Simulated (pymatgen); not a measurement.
# Sr₃SbN: X-ray and neutron lines compared

Sr₃SbN in the cubic space group Pm3̄m; a = 5.195 Å (computed by DFT). The two patterns below are simulations from the same structure, for Cu Kα radiation (1.5418 Å) and neutrons of 1.5402 Å (without magnetic scattering). The axis d doesn’t depend on the wavelength, so lines of the same planes stand at the same place.

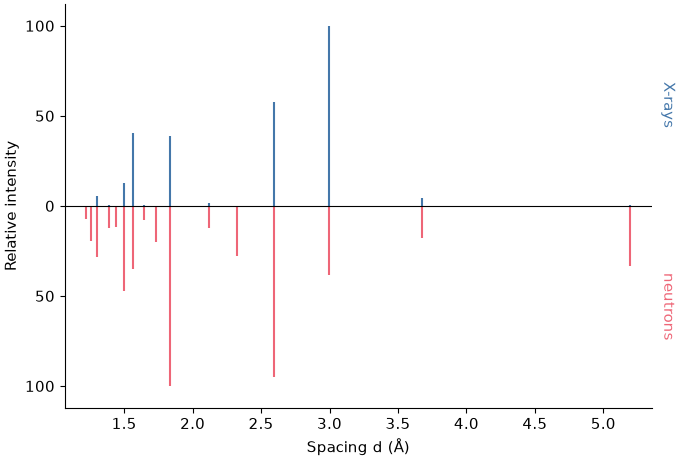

In the range that both cover, (111) (d = 2.999 Å) is the strongest line with X-rays and (220) (d = 1.837 Å) with neutrons. (220) goes from 39 % with X-rays to 100 % with neutrons. (111) goes from 100 % with X-rays to 38 % with neutrons. X-rays scatter from electrons, so Sb with 51 of them outweighs N with 7, and the atoms' scattering falls off towards small d. Neutrons scatter from nuclei, without such a fall-off, and with scattering lengths that have nothing to do with the number of electrons: 5.6 fm for Sb, 7.0 fm for Sr and 9.4 fm for N. The X-ray pattern was computed with B factors of 0.5 to 0.8 Å², the neutron pattern with the atoms at rest. Both patterns are scaled to their strongest line in the range shown; lines under about 0.5 % are missing. The structure is taken as given: this run doesn't tell whether it is the form that the compound takes at room conditions.

What the underlying runs cost (pymatgen, Sr3SbN), all on 1 thread of Arm Neoverse V2, shared host:

| run | wall time |
| --- | --- |
| X-ray powder pattern | 1.3 s |
| neutron powder pattern | 1.3 s |
